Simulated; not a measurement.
# PtSeS3: one candidate of a structure search, part 3 of 3

Aim: relax a trial structure of PtSeS3 and see where it ends.

DFT PBE, scalar-relativistic, plane waves, PAW.

### Step 5. Spin check on a coarse mesh

The input, input.yaml:

```yaml
crystal:
  lattice:
    - [4.6926132924, 0.0, 0.0]
    - [0.0, 4.6926132924, 0.0]
    - [0.0, 0.0, 4.6926132924]
  atoms:
    - { symbol: Pt, position: [0.0, 0.0, 0.0], spin: 1.0 }
    - { symbol: Se, position: [0.5, 0.5, 0.5] }
    - { symbol: S, position: [0.0, 0.0, 0.5] }
    - { symbol: S, position: [0.5, 0.0, 0.0] }
    - { symbol: S, position: [0.0, 0.5, 0.0] }
basis:
  ecutwfc: 420
kpoints:
  mp_grid: { grid: [4, 4, 4] }
hamiltonian:
  xc: pbe
scf:
  occupations: { method: gaussian, width: 0.1 }
  lower_state_search: "off"
output:
  forces: true
  stress: true
  eigenvalues: true
  populations: true
magnetization:
  spin_polarized: true
```

The run is started by

```console
$ dft run input.yaml --threads 1 --pin off --max-ram 2560MiB --backend cpu --events-out ev --progress --plain --runs-dir out
```

Output, shortened:

```text
[...]
SCF converged after 16 iterations
Magnetization: -0.0000 μB (26.0000 up, 26.0000 down)
Absolute magnetization: 0.0000 μB (∫|ρ↑−ρ↓|, with the PAW one-centre terms)
Spin contamination: 0.0000 ħ² per cell (⟨S²⟩ above its minimum at these occupations)
[...]
        0.000000      -0.593273       0.000000
        0.000000       0.000000      -0.593273
  P = ⅓ Tr σ = -0.5933 GPa (-5.933 kbar)
--- Band table (eV; the first three rows and the last of 20) ---
[...]
--- Löwdin populations: 5 sites ---
  site symbol       q [e]    m [muB]
     0     Pt     17.2988     0.0000
     1     Se     15.8966     0.0000
     2      S      6.1769    -0.0000
     3      S      6.1769    -0.0000
     4      S      6.1769    -0.0000
  spilling = 0.005265 (of n_electrons = 52.000000)
```

Wall time 7.3 s (1 thread of Arm Neoverse V1, shared host); peak memory 0.38 GiB.

By site:

```tsv
atom	Löwdin electrons
Pt1	17.30
Se2	15.90
S3	6.18
S4	6.18
S5	6.18
```

The Löwdin counts miss 0.27 of the 52 electrons, which the atomic orbitals do not span, so they are no charges.

The same cell is solved with trial moments on Pt. The largest site moment that stays is 0.00 μB and the cell's total 0.00 μB. The workflow keeps spin only above 0.25 μB on a site, so the next run goes without spin.

### Step 6. Final relaxation

The end of the coarse run is made exact in the group found at a tolerance of 0.06 Å and reduced to its primitive cell, now 5 atoms.

The input, input.yaml:

```yaml
crystal:
  lattice:
    - [4.6926132924, 0.0, 0.0]
    - [0.0, 4.6926132924, 0.0]
    - [0.0, 0.0, 4.6926132924]
  atoms:
    - { symbol: Pt, position: [0.0, 0.0, 0.0] }
    - { symbol: Se, position: [0.5, 0.5, 0.5] }
    - { symbol: S, position: [0.0, 0.0, 0.5] }
    - { symbol: S, position: [0.5, 0.0, 0.0] }
    - { symbol: S, position: [0.0, 0.5, 0.0] }
basis:
  ecutwfc: 420
kpoints:
  mp_grid: { grid: [8, 8, 8] }
hamiltonian:
  xc: pbe
scf:
  occupations: { method: gaussian, width: 0.1 }
output:
  forces: true
  stress: true
  eigenvalues: true
  write_density: true
  write_potential: true
  elf: true
  volumetric_format: npy
relax:
  adjacent_minimum: "off"
  f_tol: 0.01
  max_steps: 80
  cell: { stress_tol: 0.05 }
```

The run is started by

```console
$ dft run input.yaml --threads 1 --pin off --max-ram 2560MiB --backend cpu --events-out ev --progress --plain --runs-dir out
```

Output, shortened:

```text
Warning: RAYON_NUM_THREADS=1 ignored (pool sized by the plan → 1); use --threads N
[...]
[... 5 set-up lines as earlier in the session ...]
[...]
Crystal: 5 atoms, lattice volume = 103.334 Å³
[...]
    - [0.0, 0.0, 4.690576609114374]
  atoms:
    - { symbol: Pt, position: [-7.096800129606169e-36, -1.6245687043676775e-36, -1.4535614723289744e-36] }
    - { symbol: Se, position: [0.49999999999999994, 0.49999999999999994, 0.49999999999999994] }
    - { symbol: S, position: [-5.3867278092191406e-36, 1.79557593640638e-36, 0.49999999999999994] }
    - { symbol: S, position: [0.49999999999999994, -8.464857985915791e-36, 2.5651084805805433e-37] }
    - { symbol: S, position: [5.7287422732965455e-36, 0.49999999999999994, -5.9852531213546005e-37] }
```

Wall time 21 s (1 thread of Arm Neoverse V1, shared host); peak memory 0.42 GiB.

Step by step:

| step | energy from step 1 (eV/cell) | largest force component (eV/Å) | pressure (GPa) | volume (Å³) |
| --- | --- | --- | --- | --- |
| 1 | 0.0000 | 0.0000 | -0.12 | 103.33 |
| 2 | -0.0001 | 0.0000 | -0.01 | 103.20 |
| 3 | -0.0001 | 0.0000 | -0.01 | 103.20 |

Step 1 is the start. Step 3 repeats the geometry before it on a plane-wave basis chosen anew for that cell, so its energy need not be comparable with the rows above.

|  | before | after | change |
| --- | --- | --- | --- |
| a (Å) | 4.693 | 4.691 | 0.0 % |
| b (Å) | 4.693 | 4.691 | 0.0 % |
| c (Å) | 4.693 | 4.691 | 0.0 % |
| volume (Å³/atom) | 20.67 | 20.64 | -0.1 % |
| shortest distance (Å) | 2.346 | 2.345 | 0.0 % |
| space group (0.01 Å) | Pm-3m | Pm-3m | same |

The run keeps the 48 symmetry operations of the start, so it could not have lowered the symmetry.

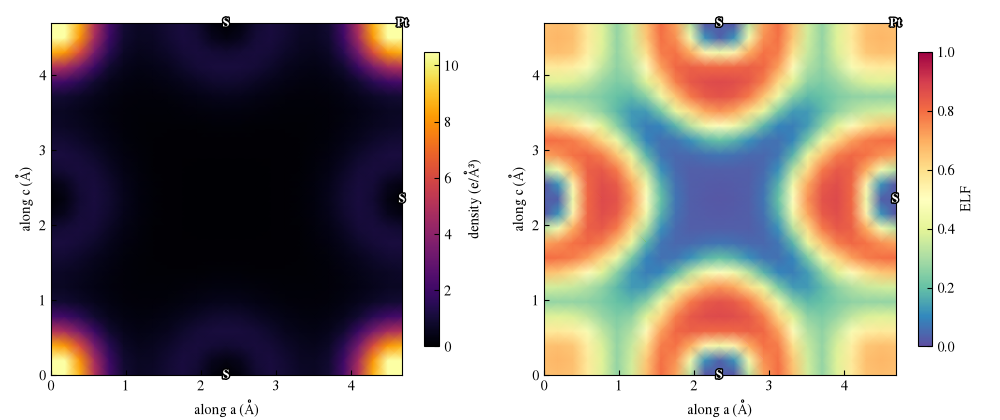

Density (left) and ELF (right) in a lattice plane of the grid's cell (edges 4.69 and 4.69 Å, at 0.000 of the third edge), which holds Pt and S. Only atoms in the plane are labelled; the density scale stops at 10.48 e/Å³. Both are smooth fields of the valence electrons: close to the nuclei they are not physical.

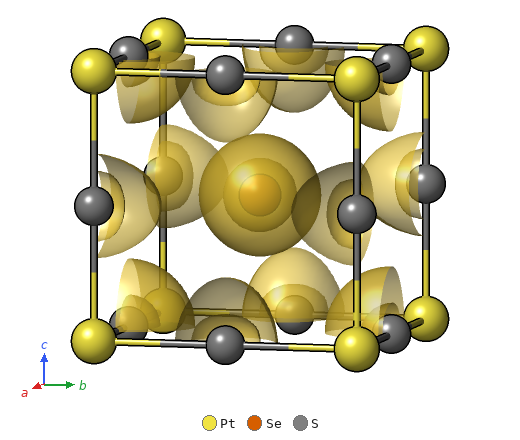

Surface of ELF = 0.74, drawn in one cell.

Maxima of ELF outside the ion cores: 0.88 beside S, off the lines to its neighbours, 0.8 Å from S; 0.80 in the shell around S, 0.8 Å from S; 0.80 in the shell around Se, 0.8 Å from Se.

### Step 7. Summary of results

The summary covers parts 1 to 3. Changes of volume or cell count from the first structure of part 1.

| quantity | value |
| --- | --- |
| symmetry at the end (tolerance 0.05 Å) | space group Pm-3m (No. 221) |
| conventional cell | a = 4.691 Å, b = 4.691 Å, c = 4.691 Å, α = 90.00°, β = 90.00°, γ = 90.00° |
| volume | 20.64 Å³/atom |
| energy over the elements | +0.71 eV/atom |
| gap on the mesh | none (metal) |

In words: The symmetry goes from space group Fm-3m (No. 225) to space group Pm-3m (No. 221), and the volume per atom shrinks by 1.6 % from the first guess. With a positive formation energy it can't be a ground state. No finished test with a distortion of lower symmetry is shown, so the end may be a saddle point. The runs treat Pt without spin-orbit coupling. Other magnetic orders were not searched.
